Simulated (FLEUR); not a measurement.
**Os: 5 runs along one coordinate**

System: Os (P6₃/mmc, 2 atoms in the cell).
Method: Kohn-Sham DFT of a periodic cell, revPBE, all-electron, no spin polarisation (FLEUR MaX-R8.1 (later development tree)).

The 5 runs differ only in the geometry, by an even scaling of the cell at fixed fractional positions. The structure derives from an entry of the Crystallography Open Database.

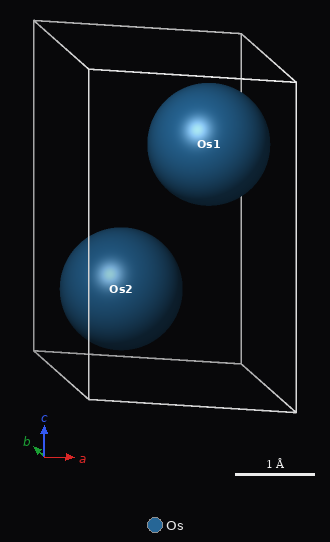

Figure 1. The structure of run 3 (spheres-only view of the cell of the calculation, seen slightly off an axis; atoms are numbered from 1 in the order of the input).

**Input of run 3**
```
<?xml version="1.0" encoding="UTF-8" standalone="no"?>
<fleurInput fleurInputVersion="0.39">
   <comment>
      Os                                                                                                  
   </comment>
   <calculationSetup>
      <cutoffs Kmax="4.32" Gmax="13.4" GmaxXC="13.4" numbands="0"/>
      <scfLoop itmax="60" minDistance="0.00001" maxIterBroyd="15" imix="Anderson" alpha="0.05" precondParam="0.0" spinf="2.0" sdNocoIR="T"/>
      <coreElectrons ctail="T" frcor="F" kcrel="0" coretail_lmax="0"/>
      <xcFunctional name="rpbe" relativisticCorrections="F"/>
      <magnetism jspins="1"/>
      <soc l_soc="F" theta="0.0" phi="0.0" spav="F"/>
      <expertModes spex="0" secvar="F"/>
      <geometryOptimization l_f="F" forcealpha="1.0" forcemix="BFGS" epsdisp="0.00001" epsforce="0.00001"/>
      <ldaU l_linMix="F" mixParam="0.05" spinf="1.0"/>
   </calculationSetup>
   <cell>
      <bzIntegration valenceElectrons="60.0" mode="hist" fermiSmearingEnergy="0.00183747">
         <kPointListSelection listName="default-1"/>
         <!-- k-points included here -->
         <xi:include xmlns:xi="http://www.w3.org/2001/XInclude" href="kpts.xml"> </xi:include>
      </bzIntegration>
      <!-- symmetry operations included here -->
      <xi:include xmlns:xi="http://www.w3.org/2001/XInclude" href="sym.xml"> </xi:include>
      <bulkLattice scale="1.0000000000">
         <bravaisMatrix>
            <row-1>    5.1667001972688604     0.0000000000000000     0.0000000000000000</row-1>
            <row-2>   -2.5833500986344302     4.4744936245974056     0.0000000000000000</row-2>
            <row-3>    0.0000000000000000     0.0000000000000000     8.1630499404346200</row-3>
         </bravaisMatrix>
      </bulkLattice>
   </cell>
   <atomSpecies>
      <species name="Osmium (Os)" element="Os" atomicNumber="76">
         <mtSphere radius="2.27" gridPoints="773" logIncrement="0.017"/>
         <atomicCutoffs lmax="9" lnonsphr="7"/>
         <electronConfig flipSpins="F">
            <coreConfig>(1s1/2) (2s1/2) (2p1/2) (2p3/2) (3s1/2) (3p1/2) (3p3/2) (4s1/2) (3d3/2) (3d5/2) (4p1/2) (4p3/2) (4d3/2) (4d5/2)</coreConfig>
            <valenceConfig>(5s1/2) (5p1/2) (5p3/2) (6s1/2) (4f5/2) (4f7/2) (5d3/2) (5d5/2)</valenceConfig>
            <stateOccupation state="(5d3/2)" spinUp="1.200000" spinDown="1.200000"/>
            <stateOccupation state="(5d5/2)" spinUp="1.800000" spinDown="1.800000"/>
         </electronConfig>
         <energyParameters s="6" p="6" d="5" f="5"/>
         <lo type="SCLO" l="0" n="5" eDeriv="0"/>
         <lo type="SCLO" l="1" n="5" eDeriv="0"/>
         <lo type="SCLO" l="1" n="5" eDeriv="1"/>
         <lo type="SCLO" l="3" n="4" eDeriv="0"/>
         <lo type="SCLO" l="3" n="4" eDeriv="1"/>
         <lo type="SCLO" l="2" n="5" eDeriv="2"/>
      </species>
   </atomSpecies>
   <atomGroups>
      <atomGroup species="Osmium (Os)">
         <relPos label="                   1">-1.000/3.000 1.000/3.000 -1.000/4.000</relPos>
         <relPos label="                   2">1.000/3.000 -1.000/3.000 1.000/4.000</relPos>
         <force calculate="T" relaxXYZ="TTT"/>
      </atomGroup>
   </atomGroups>
   <output dos="F" band="F" slice="F">
      <checks vchk="F" cdinf="F"/>
      <bandDOS minEnergy="-.5*Htr" maxEnergy="0.5*Htr" sigma="0.015" storeEVData="T"/>
      <vacuumDOS vacdos="F" integ="F" star="F" nstars="0" locx1="0.0" locy1="0.0" locx2="0.0" locy2="0.0" nstm="0" tworkf="0.0"/>
      <unfoldingBand unfoldBand="F" supercellX="1" supercellY="1" supercellZ="1"/>
      <plotting iplot="0" polar="F">
         <plot TwoD="T" vec1="  1.0  0.0  0.0" vec2="  0.0  1.0  0.0" vec3="  0.0  0.0  1.0" zero="  0.0  0.0  0.0" file="plot"/>
      </plotting>
      <chargeDensitySlicing numkpt="0" minEigenval="0.0" maxEigenval="0.0" nnne="0" pallst="F"/>
      <specialOutput eonly="F"/>
      <moessbauerParams electricFieldGradient="T" isomerShift="T" coreHyperfine="T" valenceHyperfine="T"/>
      <magneticCircularDichroism mcd="F" energyLo="-10.0" energyUp="0.0"/>
   </output>
  <!-- We include the file relax.xml here to enable relaxations (see documentation) -->
  <xi:include xmlns:xi="http://www.w3.org/2001/XInclude" href="relax.xml"> <xi:fallback/> </xi:include>
</fleurInput>
```

Command:
```bash
inpgen -f crystal.txt -profile fastHighL; fleur_MPI
```

Run 4 has the same physical settings and fractional positions; its lattice vectors (Å) are:
```
   2.770079    0.000000    0.000000
  -1.385040    2.398959    0.000000
   0.000000    0.000000    4.376545
```

**Results, with one run withheld**

```csv
run,volume per atom (Å³),"free energy per atom, from the lowest run given (meV)"
1,13.143,140.40
2,13.423,74.96
3,13.982,0.00
4,14.542,?
5,14.821,0.19
```

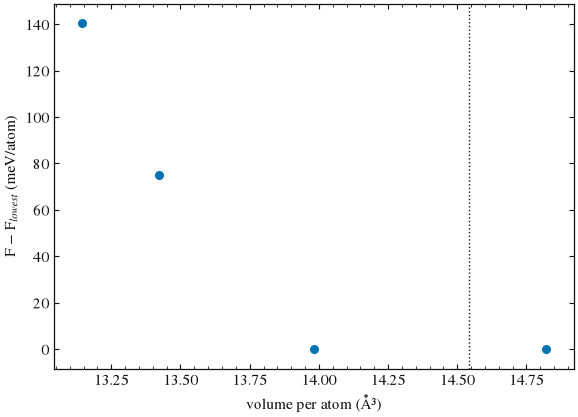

Figure 2. Free energy per atom of the runs given; the dotted line marks run 4.

Fit the runs given and predict run 4.

A quadratic polynomial in V^(−2/3) (the Birch–Murnaghan form), fitted to the 4 runs given, misses them by at most 0.16 meV per atom. With x = V^(−2/3) − 0.17366 Å⁻², it reads F = 14.954 + 12980 x + 1.4032e+06 x² (meV per atom). At run 4 it gives −13.09 meV per atom, and the run itself gives −12.75. The fit has its minimum at 14.389 Å³ per atom, where V d²F/dV² gives 397 GPa. Cell shape and fractional positions are held, so this is the stiffness under even scaling; the relaxed bulk modulus wasn't computed.

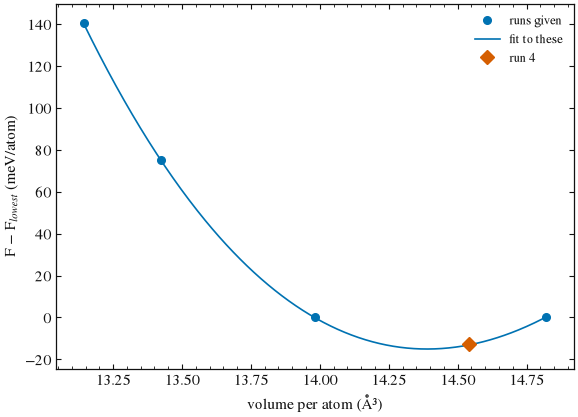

Figure 3. The fit and the withheld run.

**Output (run 4)**
```
Welcome to FLEUR        (www.flapw.de)
      MaX-Release 8.1          (www.max-centre.eu)

 ========== k-point set info ==========
 Selected k-point list: default-1
 k-point list type: mesh
 11 x 11 x 6
 Number of k points: 64

 ------------Calculation Setup---------------------------
 Number of MPI-tasks      :            1
 Number of PE/node        :            1
 Number of OMP-threads    :            1
 Most efficient MPI parallelization for:
           1           2           4           8          16          32          64
 Additional eigenvalue parallelization possible
 Number of basis functions:          371
 Approximate size of matrices (H+S) per k-point:         0.002 GB
 --------------------------------------------------------

 Iteration:     1   Distance:      15.36004872 me/bohr^3

 Iteration:     2   Distance:      13.94636518 me/bohr^3

 Iteration:     3   Distance:       5.92194205 me/bohr^3

 Iteration:     4   Distance:       1.72066990 me/bohr^3

 Iteration:     5   Distance:       1.48566062 me/bohr^3

 Iteration:     6   Distance:       0.16185293 me/bohr^3

 Iteration:     7   Distance:       0.14654846 me/bohr^3

 Iteration:     8   Distance:       0.01769767 me/bohr^3

 Iteration:     9   Distance:       0.01148325 me/bohr^3

 Iteration:    10   Distance:       0.00358955 me/bohr^3

 Iteration:    11   Distance:       0.00053293 me/bohr^3

 Iteration:    12   Distance:       0.00058766 me/bohr^3

 Iteration:    13   Distance:       0.00003606 me/bohr^3

 Iteration:    14   Distance:       0.00002982 me/bohr^3

 Iteration:    15   Distance:       0.00000374 me/bohr^3

 ********************************************************************
 Run finished successfully
 Stop message:
   all done
 ********************************************************************
```

Notes: Spin–orbit coupling is left out, which matters for Os.

Cost: 5 timed runs behind this (revPBE equation of state; inputs of 2 atoms) took 32 to 39 s of wall time each (median 37 s), on one thread of Arm Neoverse V1. The hosts were shared with other jobs.
